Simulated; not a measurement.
Run report: Rb2H2, single-point calculation

- system: Rb2H2
- method: UKS PBE0-D4/def2-SVP

The geometry comes from this level: r2SCAN-D4/def2-TZVP.

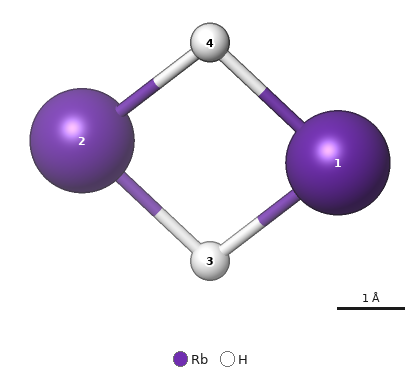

The structure (ball-and-stick view, seen at a tilt; atoms are numbered from 1 in the order of the input). Sticks mark near contacts. Bond lengths as drawn: H–Rb 2.66 Å.

**Summary**

- outcome: converged
- total energy: −1342.4735 eV
- mean-field energy: −1342.3614 eV
- dispersion energy: −0.1120 eV
- SCF solution under orbital rotations: stable
- HOMO: −4.06 eV
- LUMO: −0.60 eV
- hardware: 4 threads of Intel Xeon @ 2.80GHz, 23 GiB of memory available, shared host
- wall time: 0.7 s (CPU time 2.4 s)
- peak memory: 0.23 GiB

**Input file**
```yaml
crystal:
  periodic: [false, false, false]
  atoms:
    - {symbol: Rb, position_ang: [0.323451, 1.940719, 0.059933]}
    - {symbol: Rb, position_ang: [-0.323461, -1.940706, -0.059954]}
    - {symbol: H, position_ang: [1.762883, -0.292067, -0.054386]}
    - {symbol: H, position_ang: [-1.762883, 0.292043, 0.054407]}
basis:
  gaussian: {orbitals: def2-SVP}
magnetization: {spin_polarized: true, initial_magnetization: 0}
hamiltonian: {xc: pbe0, dispersion: d4}
output: {orbitals: {seedname: orbitals}}
```

Command:
```bash
dft run in.yaml --threads 4 --pin off --events-out ev --progress --plain --max-ram 3916MiB
```

**Log**
```
Functional definition: PBE0
  name "PBE0"
  cite "Adamo & Barone, J. Chem. Phys. 110, 6158 (1999) doi:10.1063/1.478522"
  cite "Perdew, Burke & Ernzerhof, Phys. Rev. Lett. 77, 3865 (1996) doi:10.1103/PhysRevLett.77.3865"
  parent pbe
  parameter a = 0.25
  parameter kappa = 0.804
  parameter beta = 0.06672455060314922
  exchange = (1 - a)*pbe_x(kappa = kappa, mu = beta*pi^2/3) + a*exact_x
  correlation = pbe_c(beta = beta)
656 factors; their error is unknown
mean field evaluation 1: about -1340.1570 eV, gradient 1.4e1 eV
mean field evaluation 2: about -1340.9633 eV, gradient 1.0e1 eV
mean field evaluation 4: about -1342.3376 eV, gradient 2.3e-1 eV
mean field evaluation 8: about -1342.3614 eV, gradient 6.3e-4 eV
mean field -1342.36139122 eV, -49.3308712421 hartree, gradient 4.1e-5 eV, S^2 0.000000; 0 other end points of the search recorded, 0 dependent functions left out
reference -1342.36143268 eV, -49.3308727658 hartree; 10, 10 occupied and 48, 48 virtual orbitals, 656 factors
Total energy: -1342.47345035 eV, -49.3349893394 hartree
```

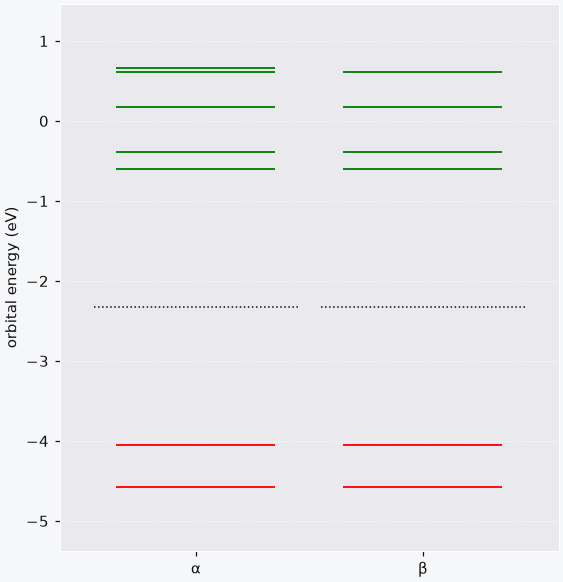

Orbital energies near the frontier for α and β spins; the dotted line parts filled from empty levels, and levels within 0.02 eV of each other stand side by side. α: highest filled −4.06 eV, lowest empty −0.60 eV, 3.46 eV apart; β: highest filled −4.06 eV, lowest empty −0.60 eV, 3.46 eV apart.
